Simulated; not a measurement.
# Mg2+ (doublet): PBE, revPBE, r2SCAN over a scan of the distance Mg1–Mg2, cc-pVQZ

How well do these functionals follow the top wave-function level for Mg2+ (doublet) over a scan of the distance Mg1–Mg2?

Computed with an electronic-structure code, Gaussian basis. Level: cc-pVQZ, all electrons in the functionals.

The runs, in order: PBE, revPBE, r2SCAN, at 2.418 Å; 2.703 Å; 3.042 Å; 3.347 Å; 3.629 Å; 4.285 Å; 4.955 Å; 5.554 Å; 6.699 Å; 8.329 Å; 10.290 Å.

37 further runs of the same task are left out: 32 that didn't finish, 5 set aside as unsound or not needed.

### 1 The system

The geometry derives from a PBE0/def2-TZVP stationary point (not a proven minimum). One bond is set to the value named and the two fragments are kept rigid.

2 atoms, charge 1, spin multiplicity 2.

Atoms are counted from 1 here; the program's logs count them from 0.

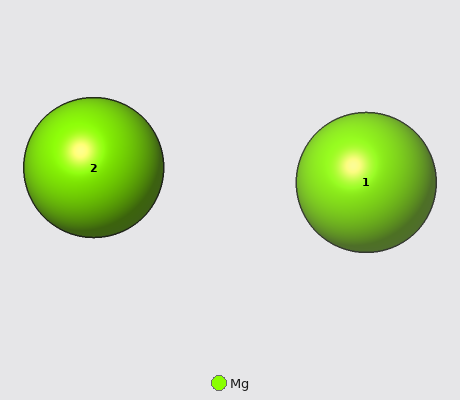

The geometry (magnesium green); atoms are numbered from 1 in the order of the file.

No dispersion term is added.

The geometry shown and the zero of energy belong to the point 3.042 Å. The yardstick, UCCSD(T), and other wave-function levels (R restricted, U unrestricted, valence and pair active spaces) come from earlier runs.

### 2 PBE, 2.418 Å

in.yaml

```yaml
crystal:
  periodic: [false, false, false]
  atoms:
    - {symbol: Mg, position_ang: [0.000000, 0.000000, 0.000000]}
    - {symbol: Mg, position_ang: [0.000000, 0.000000, 2.418000]}
basis:
  gaussian: {orbitals: cc-pVQZ}
total_charge: 1
magnetization: {spin_polarized: true, initial_magnetization: 1}
hamiltonian: {xc: {name: PBE}}
output: {orbitals: {seedname: orbitals}}
```

Launch:

```
> dft run in.yaml --threads 1 --pin off --events-out ev --progress --plain --max-ram 2393MiB
```

What it wrote (excerpt; [...] marks lines left out):

```text
Functional definition: PBE
  name "PBE"
  cite "Perdew, Burke & Ernzerhof, Phys. Rev. Lett. 77, 3865 (1996) doi:10.1103/PhysRevLett.77.3865"
  parent pbe
[...]
616 factors; their error is unknown
[...]
mean field -10875.10896257 eV, -399.6528829607 hartree, gradient 1.4e-5 eV, S^2 0.759123; 0 other end points of the search recorded, 0 dependent functions left out
reference -10875.10900195 eV, -399.6528844079 hartree; 12, 11 occupied and 106, 107 virtual orbitals, 616 factors
Total energy: -10875.10900195 eV, -399.6528844079 hartree
```

Wall time 3.6 s (1 thread of Arm Neoverse V2, shared host).

From the report: ⟨S²⟩ of the determinant 0.759 (pure doublet: 0.75).

### 3 PBE, 2.703 Å

in.yaml, as its differences from that of step 2:

```diff
@@ -4,3 +4,3 @@
     - {symbol: Mg, position_ang: [0.000000, 0.000000, 0.000000]}
-    - {symbol: Mg, position_ang: [0.000000, 0.000000, 2.418000]}
+    - {symbol: Mg, position_ang: [0.000000, 0.000000, 2.703000]}
 basis:
```

Launched as before.

What it wrote (excerpt; [...] marks lines left out):

```text
Functional definition: PBE
  name "PBE"
  cite "Perdew, Burke & Ernzerhof, Phys. Rev. Lett. 77, 3865 (1996) doi:10.1103/PhysRevLett.77.3865"
  parent pbe
[...]
616 factors; their error is unknown
[...]
mean field -10875.61808854 eV, -399.6715929952 hartree, gradient 1.9e-5 eV, S^2 0.761359; 0 other end points of the search recorded, 0 dependent functions left out
reference -10875.61812924 eV, -399.6715944909 hartree; 12, 11 occupied and 106, 107 virtual orbitals, 616 factors
Total energy: -10875.61812924 eV, -399.6715944909 hartree
```

It took 3.5 s on 1 thread of Arm Neoverse V2, shared host.

From the report: ⟨S²⟩ of the determinant 0.761 (pure doublet: 0.75).

### 4 PBE, 3.042 Å

in.yaml, as its differences from that of step 3:

```diff
@@ -4,3 +4,3 @@
     - {symbol: Mg, position_ang: [0.000000, 0.000000, 0.000000]}
-    - {symbol: Mg, position_ang: [0.000000, 0.000000, 2.703000]}
+    - {symbol: Mg, position_ang: [0.000000, 0.000000, 3.042000]}
 basis:
```

The command is unchanged.

What it wrote (excerpt; [...] marks lines left out):

```text
Functional definition: PBE
  name "PBE"
  cite "Perdew, Burke & Ernzerhof, Phys. Rev. Lett. 77, 3865 (1996) doi:10.1103/PhysRevLett.77.3865"
  parent pbe
[...]
616 factors; their error is unknown
[...]
mean field -10875.76369075 eV, -399.6769437775 hartree, gradient 2.4e-5 eV, S^2 0.764223; 0 other end points of the search recorded, 0 dependent functions left out
reference -10875.76373388 eV, -399.6769453625 hartree; 12, 11 occupied and 106, 107 virtual orbitals, 616 factors
Total energy: -10875.76373388 eV, -399.6769453625 hartree
```

Run time: 3.1 s. Hardware: 1 thread of Arm Neoverse V2, shared host.

From the report: ⟨S²⟩ of the determinant 0.764 (pure doublet: 0.75).

### 5 PBE, 3.347 Å

in.yaml, as its differences from that of step 4:

```diff
@@ -4,3 +4,3 @@
     - {symbol: Mg, position_ang: [0.000000, 0.000000, 0.000000]}
-    - {symbol: Mg, position_ang: [0.000000, 0.000000, 3.042000]}
+    - {symbol: Mg, position_ang: [0.000000, 0.000000, 3.347000]}
 basis:
```

Same command.

What it wrote (excerpt; [...] marks lines left out):

```text
Functional definition: PBE
  name "PBE"
  cite "Perdew, Burke & Ernzerhof, Phys. Rev. Lett. 77, 3865 (1996) doi:10.1103/PhysRevLett.77.3865"
  parent pbe
[...]
616 factors; their error is unknown
[...]
mean field -10875.70726137 eV, -399.6748700362 hartree, gradient 2.7e-5 eV, S^2 0.766169; 0 other end points of the search recorded, 0 dependent functions left out
reference -10875.70730608 eV, -399.6748716792 hartree; 12, 11 occupied and 106, 107 virtual orbitals, 616 factors
Total energy: -10875.70730608 eV, -399.6748716792 hartree
```

It took 3.5 s on 1 thread of Arm Neoverse V2, shared host.

From the report: ⟨S²⟩ of the determinant 0.766 (pure doublet: 0.75).

From 3.042 Å: +0.056 eV.

### 6 PBE, 3.629 Å

in.yaml, as its differences from that of step 5:

```diff
@@ -4,3 +4,3 @@
     - {symbol: Mg, position_ang: [0.000000, 0.000000, 0.000000]}
-    - {symbol: Mg, position_ang: [0.000000, 0.000000, 3.347000]}
+    - {symbol: Mg, position_ang: [0.000000, 0.000000, 3.629000]}
 basis:
```

Launched as before.

What it wrote (excerpt; [...] marks lines left out):

```text
Functional definition: PBE
  name "PBE"
  cite "Perdew, Burke & Ernzerhof, Phys. Rev. Lett. 77, 3865 (1996) doi:10.1103/PhysRevLett.77.3865"
  parent pbe
[...]
616 factors; their error is unknown
[...]
mean field -10875.60124463 eV, -399.6709739929 hartree, gradient 1.2e-6 eV, S^2 0.766714; 0 other end points of the search recorded, 0 dependent functions left out
reference -10875.60128993 eV, -399.6709756575 hartree; 12, 11 occupied and 106, 107 virtual orbitals, 616 factors
Total energy: -10875.60128993 eV, -399.6709756575 hartree
```

Wall time 2.9 s (1 thread of Arm Neoverse V2, shared host).

From the report: ⟨S²⟩ of the determinant 0.767 (pure doublet: 0.75).

From 3.042 Å: +0.162 eV.

### 7 PBE, 4.285 Å

in.yaml, as its differences from that of step 6:

```diff
@@ -4,3 +4,3 @@
     - {symbol: Mg, position_ang: [0.000000, 0.000000, 0.000000]}
-    - {symbol: Mg, position_ang: [0.000000, 0.000000, 3.629000]}
+    - {symbol: Mg, position_ang: [0.000000, 0.000000, 4.285000]}
 basis:
```

The command is unchanged.

What it wrote (excerpt; [...] marks lines left out):

```text
Functional definition: PBE
  name "PBE"
  cite "Perdew, Burke & Ernzerhof, Phys. Rev. Lett. 77, 3865 (1996) doi:10.1103/PhysRevLett.77.3865"
  parent pbe
[...]
616 factors; their error is unknown
[...]
mean field -10875.35692351 eV, -399.6619953572 hartree, gradient 1.8e-5 eV, S^2 0.762116; 2 other end points of the search recorded, 0 dependent functions left out
reference -10875.35696977 eV, -399.6619970573 hartree; 12, 11 occupied and 106, 107 virtual orbitals, 616 factors
Total energy: -10875.35696977 eV, -399.6619970573 hartree
```

Wall time 6 s (1 thread of Arm Neoverse V2, shared host).

From the report: ⟨S²⟩ of the determinant 0.762 (pure doublet: 0.75).

From 3.042 Å: +0.407 eV.

### 8 PBE, 4.955 Å

in.yaml, as its differences from that of step 7:

```diff
@@ -4,3 +4,3 @@
     - {symbol: Mg, position_ang: [0.000000, 0.000000, 0.000000]}
-    - {symbol: Mg, position_ang: [0.000000, 0.000000, 4.285000]}
+    - {symbol: Mg, position_ang: [0.000000, 0.000000, 4.955000]}
 basis:
```

Same command.

What it wrote (excerpt; [...] marks lines left out):

```text
Functional definition: PBE
  name "PBE"
  cite "Perdew, Burke & Ernzerhof, Phys. Rev. Lett. 77, 3865 (1996) doi:10.1103/PhysRevLett.77.3865"
  parent pbe
[...]
616 factors; their error is unknown
[...]
mean field -10875.21503855 eV, -399.6567811813 hartree, gradient 2.5e-5 eV, S^2 0.754623; 2 other end points of the search recorded, 0 dependent functions left out
reference -10875.21508612 eV, -399.6567829294 hartree; 12, 11 occupied and 106, 107 virtual orbitals, 616 factors
Total energy: -10875.21508612 eV, -399.6567829294 hartree
```

It took 5.5 s on 1 thread of Arm Neoverse V2, shared host.

From the report: ⟨S²⟩ of the determinant 0.755 (pure doublet: 0.75).

From 3.042 Å: +0.549 eV.

### 9 PBE, 5.554 Å

in.yaml, as its differences from that of step 8:

```diff
@@ -4,3 +4,3 @@
     - {symbol: Mg, position_ang: [0.000000, 0.000000, 0.000000]}
-    - {symbol: Mg, position_ang: [0.000000, 0.000000, 4.955000]}
+    - {symbol: Mg, position_ang: [0.000000, 0.000000, 5.554000]}
 basis:
```

The command is unchanged.

What it wrote (excerpt; [...] marks lines left out):

```text
Functional definition: PBE
  name "PBE"
  cite "Perdew, Burke & Ernzerhof, Phys. Rev. Lett. 77, 3865 (1996) doi:10.1103/PhysRevLett.77.3865"
  parent pbe
[...]
616 factors; their error is unknown
[...]
mean field -10875.17295689 eV, -399.6552347088 hartree, gradient 1.6e-5 eV, S^2 0.751303; 2 other end points of the search recorded, 0 dependent functions left out
reference -10875.17300562 eV, -399.6552364994 hartree; 12, 11 occupied and 106, 107 virtual orbitals, 616 factors
Total energy: -10875.17300562 eV, -399.6552364994 hartree
```

It took 4.7 s on 1 thread of Arm Neoverse V2, shared host.

From the report: ⟨S²⟩ of the determinant 0.751 (pure doublet: 0.75).

From 3.042 Å: +0.591 eV.

### 10 PBE, 6.699 Å

in.yaml, as its differences from that of step 9:

```diff
@@ -4,3 +4,3 @@
     - {symbol: Mg, position_ang: [0.000000, 0.000000, 0.000000]}
-    - {symbol: Mg, position_ang: [0.000000, 0.000000, 5.554000]}
+    - {symbol: Mg, position_ang: [0.000000, 0.000000, 6.699000]}
 basis:
```

Launched as before.

What it wrote (excerpt; [...] marks lines left out):

```text
Functional definition: PBE
  name "PBE"
  cite "Perdew, Burke & Ernzerhof, Phys. Rev. Lett. 77, 3865 (1996) doi:10.1103/PhysRevLett.77.3865"
  parent pbe
[...]
616 factors; their error is unknown
[...]
mean field -10875.19461050 eV, -399.6560304643 hartree, gradient 1.2e-5 eV, S^2 0.750233; 2 other end points of the search recorded, 0 dependent functions left out
reference -10875.19466148 eV, -399.6560323378 hartree; 12, 11 occupied and 106, 107 virtual orbitals, 616 factors
Total energy: -10875.19466148 eV, -399.6560323378 hartree
```

Wall time 4.3 s (1 thread of Arm Neoverse V2, shared host).

From the report: ⟨S²⟩ of the determinant 0.750 (pure doublet: 0.75).

From 3.042 Å: +0.569 eV.

### 11 PBE, 8.329 Å

in.yaml, as its differences from that of step 10:

```diff
@@ -4,3 +4,3 @@
     - {symbol: Mg, position_ang: [0.000000, 0.000000, 0.000000]}
-    - {symbol: Mg, position_ang: [0.000000, 0.000000, 6.699000]}
+    - {symbol: Mg, position_ang: [0.000000, 0.000000, 8.329000]}
 basis:
```

Same command.

What it wrote (excerpt; [...] marks lines left out):

```text
Functional definition: PBE
  name "PBE"
  cite "Perdew, Burke & Ernzerhof, Phys. Rev. Lett. 77, 3865 (1996) doi:10.1103/PhysRevLett.77.3865"
  parent pbe
[...]
616 factors; their error is unknown
[...]
mean field -10875.27148969 eV, -399.6588557224 hartree, gradient 4.1e-5 eV, S^2 0.750174; 2 other end points of the search recorded, 0 dependent functions left out
reference -10875.27154520 eV, -399.6588577625 hartree; 12, 11 occupied and 106, 107 virtual orbitals, 616 factors
Total energy: -10875.27154520 eV, -399.6588577625 hartree
```

Wall time 4.1 s (1 thread of Arm Neoverse V2, shared host).

From the report: ⟨S²⟩ of the determinant 0.750 (pure doublet: 0.75).

From 3.042 Å: +0.492 eV.

### 12 PBE, 10.290 Å

in.yaml, as its differences from that of step 11:

```diff
@@ -4,3 +4,3 @@
     - {symbol: Mg, position_ang: [0.000000, 0.000000, 0.000000]}
-    - {symbol: Mg, position_ang: [0.000000, 0.000000, 8.329000]}
+    - {symbol: Mg, position_ang: [0.000000, 0.000000, 10.290000]}
 basis:
```

The command is unchanged.

What it wrote (excerpt; [...] marks lines left out):

```text
Functional definition: PBE
  name "PBE"
  cite "Perdew, Burke & Ernzerhof, Phys. Rev. Lett. 77, 3865 (1996) doi:10.1103/PhysRevLett.77.3865"
  parent pbe
[...]
616 factors; their error is unknown
[...]
mean field -10875.34809357 eV, -399.6616708630 hartree, gradient 3.4e-5 eV, S^2 0.750160; 2 other end points of the search recorded, 0 dependent functions left out
reference -10875.34815526 eV, -399.6616731300 hartree; 12, 11 occupied and 106, 107 virtual orbitals, 616 factors
Total energy: -10875.34815526 eV, -399.6616731300 hartree
```

Run time: 3.8 s. Hardware: 1 thread of Arm Neoverse V2, shared host.

From the report: ⟨S²⟩ of the determinant 0.750 (pure doublet: 0.75).

From 3.042 Å: +0.416 eV.

### 13 revPBE, 2.418 Å

in.yaml

```yaml
crystal:
  periodic: [false, false, false]
  atoms:
    - {symbol: Mg, position_ang: [0.000000, 0.000000, 0.000000]}
    - {symbol: Mg, position_ang: [0.000000, 0.000000, 2.418000]}
basis:
  gaussian: {orbitals: cc-pVQZ}
total_charge: 1
magnetization: {spin_polarized: true, initial_magnetization: 1}
hamiltonian: {xc: {name: revPBE}}
```

Same command.

What it wrote (excerpt; [...] marks lines left out):

```text
Functional definition: revPBE
  name "revPBE"
  cite "Zhang & Yang, Phys. Rev. Lett. 80, 890 (1998) doi:10.1103/PhysRevLett.80.890"
  cite "Perdew, Burke & Ernzerhof, Phys. Rev. Lett. 77, 3865 (1996) doi:10.1103/PhysRevLett.77.3865"
[...]
616 factors; their error is unknown
[...]
mean field -10879.47821749 eV, -399.8134501175 hartree, gradient 2.0e-5 eV, S^2 0.761169; 0 other end points of the search recorded, 0 dependent functions left out
reference -10879.47826568 eV, -399.8134518885 hartree; 12, 11 occupied and 106, 107 virtual orbitals, 616 factors
Total energy: -10879.47826568 eV, -399.8134518885 hartree
```

Run time: 3.5 s. Hardware: 1 thread of Arm Neoverse V2, shared host.

From the report: ⟨S²⟩ of the determinant 0.761 (pure doublet: 0.75).

### 14 revPBE, 2.703 Å

in.yaml, as its differences from that of step 13:

```diff
@@ -4,3 +4,3 @@
     - {symbol: Mg, position_ang: [0.000000, 0.000000, 0.000000]}
-    - {symbol: Mg, position_ang: [0.000000, 0.000000, 2.418000]}
+    - {symbol: Mg, position_ang: [0.000000, 0.000000, 2.703000]}
 basis:
```

Same command.

What it wrote (excerpt; [...] marks lines left out):

```text
Functional definition: revPBE
  name "revPBE"
  cite "Zhang & Yang, Phys. Rev. Lett. 80, 890 (1998) doi:10.1103/PhysRevLett.80.890"
  cite "Perdew, Burke & Ernzerhof, Phys. Rev. Lett. 77, 3865 (1996) doi:10.1103/PhysRevLett.77.3865"
[...]
616 factors; their error is unknown
[...]
mean field -10880.01415204 eV, -399.8331453488 hartree, gradient 2.6e-5 eV, S^2 0.764022; 0 other end points of the search recorded, 0 dependent functions left out
reference -10880.01420220 eV, -399.8331471924 hartree; 12, 11 occupied and 106, 107 virtual orbitals, 616 factors
Total energy: -10880.01420220 eV, -399.8331471924 hartree
```

It took 3.2 s on 1 thread of Arm Neoverse V2, shared host.

From the report: ⟨S²⟩ of the determinant 0.764 (pure doublet: 0.75).

### 15 revPBE, 3.042 Å

in.yaml, as its differences from that of step 14:

```diff
@@ -4,3 +4,3 @@
     - {symbol: Mg, position_ang: [0.000000, 0.000000, 0.000000]}
-    - {symbol: Mg, position_ang: [0.000000, 0.000000, 2.703000]}
+    - {symbol: Mg, position_ang: [0.000000, 0.000000, 3.042000]}
 basis:
```

Same command.

What it wrote (excerpt; [...] marks lines left out):

```text
Functional definition: revPBE
  name "revPBE"
  cite "Zhang & Yang, Phys. Rev. Lett. 80, 890 (1998) doi:10.1103/PhysRevLett.80.890"
  cite "Perdew, Burke & Ernzerhof, Phys. Rev. Lett. 77, 3865 (1996) doi:10.1103/PhysRevLett.77.3865"
[...]
616 factors; their error is unknown
[...]
mean field -10880.18003761 eV, -399.8392415314 hartree, gradient 2.8e-5 eV, S^2 0.767964; 0 other end points of the search recorded, 0 dependent functions left out
reference -10880.18009204 eV, -399.8392435316 hartree; 12, 11 occupied and 106, 107 virtual orbitals, 616 factors
Total energy: -10880.18009204 eV, -399.8392435316 hartree
```

Wall time 3 s (1 thread of Arm Neoverse V2, shared host).

From the report: ⟨S²⟩ of the determinant 0.768 (pure doublet: 0.75).

### 16 revPBE, 3.347 Å

in.yaml, as its differences from that of step 15:

```diff
@@ -4,3 +4,3 @@
     - {symbol: Mg, position_ang: [0.000000, 0.000000, 0.000000]}
-    - {symbol: Mg, position_ang: [0.000000, 0.000000, 3.042000]}
+    - {symbol: Mg, position_ang: [0.000000, 0.000000, 3.347000]}
 basis:
```

Launched as before.

What it wrote (excerpt; [...] marks lines left out):

```text
Functional definition: revPBE
  name "revPBE"
  cite "Zhang & Yang, Phys. Rev. Lett. 80, 890 (1998) doi:10.1103/PhysRevLett.80.890"
  cite "Perdew, Burke & Ernzerhof, Phys. Rev. Lett. 77, 3865 (1996) doi:10.1103/PhysRevLett.77.3865"
[...]
616 factors; their error is unknown
[...]
mean field -10880.13475396 eV, -399.8375773879 hartree, gradient 2.2e-6 eV, S^2 0.771020; 0 other end points of the search recorded, 0 dependent functions left out
reference -10880.13481146 eV, -399.8375795010 hartree; 12, 11 occupied and 106, 107 virtual orbitals, 616 factors
Total energy: -10880.13481146 eV, -399.8375795010 hartree
```

Run time: 3.4 s. Hardware: 1 thread of Arm Neoverse V2, shared host.

From the report: ⟨S²⟩ of the determinant 0.771 (pure doublet: 0.75).

From 3.042 Å: +0.045 eV.

### 17 revPBE, 3.629 Å

in.yaml, as its differences from that of step 16:

```diff
@@ -4,3 +4,3 @@
     - {symbol: Mg, position_ang: [0.000000, 0.000000, 0.000000]}
-    - {symbol: Mg, position_ang: [0.000000, 0.000000, 3.347000]}
+    - {symbol: Mg, position_ang: [0.000000, 0.000000, 3.629000]}
 basis:
```

Launched as before.

What it wrote (excerpt; [...] marks lines left out):

```text
Functional definition: revPBE
  name "revPBE"
  cite "Zhang & Yang, Phys. Rev. Lett. 80, 890 (1998) doi:10.1103/PhysRevLett.80.890"
  cite "Perdew, Burke & Ernzerhof, Phys. Rev. Lett. 77, 3865 (1996) doi:10.1103/PhysRevLett.77.3865"
[...]
616 factors; their error is unknown
[...]
mean field -10880.03495756 eV, -399.8339099379 hartree, gradient 1.7e-6 eV, S^2 0.772464; 0 other end points of the search recorded, 0 dependent functions left out
reference -10880.03501575 eV, -399.8339120763 hartree; 12, 11 occupied and 106, 107 virtual orbitals, 616 factors
Total energy: -10880.03501575 eV, -399.8339120763 hartree
```

Run time: 3.3 s. Hardware: 1 thread of Arm Neoverse V2, shared host.

From the report: ⟨S²⟩ of the determinant 0.772 (pure doublet: 0.75).

From 3.042 Å: +0.145 eV.

### 18 revPBE, 4.285 Å

in.yaml, as its differences from that of step 17:

```diff
@@ -4,3 +4,3 @@
     - {symbol: Mg, position_ang: [0.000000, 0.000000, 0.000000]}
-    - {symbol: Mg, position_ang: [0.000000, 0.000000, 3.629000]}
+    - {symbol: Mg, position_ang: [0.000000, 0.000000, 4.285000]}
 basis:
```

Same command.

What it wrote (excerpt; [...] marks lines left out):

```text
Functional definition: revPBE
  name "revPBE"
  cite "Zhang & Yang, Phys. Rev. Lett. 80, 890 (1998) doi:10.1103/PhysRevLett.80.890"
  cite "Perdew, Burke & Ernzerhof, Phys. Rev. Lett. 77, 3865 (1996) doi:10.1103/PhysRevLett.77.3865"
[...]
616 factors; their error is unknown
[...]
mean field -10879.79671550 eV, -399.8251547035 hartree, gradient 2.8e-5 eV, S^2 0.767939; 2 other end points of the search recorded, 0 dependent functions left out
reference -10879.79677381 eV, -399.8251568464 hartree; 12, 11 occupied and 106, 107 virtual orbitals, 616 factors
Total energy: -10879.79677381 eV, -399.8251568464 hartree
```

Wall time 6 s (1 thread of Arm Neoverse V2, shared host).

From the report: ⟨S²⟩ of the determinant 0.768 (pure doublet: 0.75).

From 3.042 Å: +0.383 eV.

### 19 revPBE, 4.955 Å

in.yaml, as its differences from that of step 18:

```diff
@@ -4,3 +4,3 @@
     - {symbol: Mg, position_ang: [0.000000, 0.000000, 0.000000]}
-    - {symbol: Mg, position_ang: [0.000000, 0.000000, 4.285000]}
+    - {symbol: Mg, position_ang: [0.000000, 0.000000, 4.955000]}
 basis:
```

Launched as before.

What it wrote (excerpt; [...] marks lines left out):

```text
Functional definition: revPBE
  name "revPBE"
  cite "Zhang & Yang, Phys. Rev. Lett. 80, 890 (1998) doi:10.1103/PhysRevLett.80.890"
  cite "Perdew, Burke & Ernzerhof, Phys. Rev. Lett. 77, 3865 (1996) doi:10.1103/PhysRevLett.77.3865"
[...]
616 factors; their error is unknown
[...]
mean field -10879.65756822 eV, -399.8200411352 hartree, gradient 4.7e-5 eV, S^2 0.757478; 2 other end points of the search recorded, 0 dependent functions left out
reference -10879.65762733 eV, -399.8200433075 hartree; 12, 11 occupied and 106, 107 virtual orbitals, 616 factors
Total energy: -10879.65762733 eV, -399.8200433075 hartree
```

Run time: 5.5 s. Hardware: 1 thread of Arm Neoverse V2, shared host.

From the report: ⟨S²⟩ of the determinant 0.757 (pure doublet: 0.75).

From 3.042 Å: +0.522 eV.

### 20 revPBE, 5.554 Å

in.yaml, as its differences from that of step 19:

```diff
@@ -4,3 +4,3 @@
     - {symbol: Mg, position_ang: [0.000000, 0.000000, 0.000000]}
-    - {symbol: Mg, position_ang: [0.000000, 0.000000, 4.955000]}
+    - {symbol: Mg, position_ang: [0.000000, 0.000000, 5.554000]}
 basis:
```

Same command.

What it wrote (excerpt; [...] marks lines left out):

```text
Functional definition: revPBE
  name "revPBE"
  cite "Zhang & Yang, Phys. Rev. Lett. 80, 890 (1998) doi:10.1103/PhysRevLett.80.890"
  cite "Perdew, Burke & Ernzerhof, Phys. Rev. Lett. 77, 3865 (1996) doi:10.1103/PhysRevLett.77.3865"
[...]
616 factors; their error is unknown
[...]
mean field -10879.61877707 eV, -399.8186155869 hartree, gradient 5.8e-6 eV, S^2 0.752151; 2 other end points of the search recorded, 0 dependent functions left out
reference -10879.61883733 eV, -399.8186178012 hartree; 12, 11 occupied and 106, 107 virtual orbitals, 616 factors
Total energy: -10879.61883733 eV, -399.8186178012 hartree
```

Run time: 5.5 s. Hardware: 1 thread of Arm Neoverse V2, shared host.

From the report: ⟨S²⟩ of the determinant 0.752 (pure doublet: 0.75).

From 3.042 Å: +0.561 eV.

(Continued in part 2 of 2.)
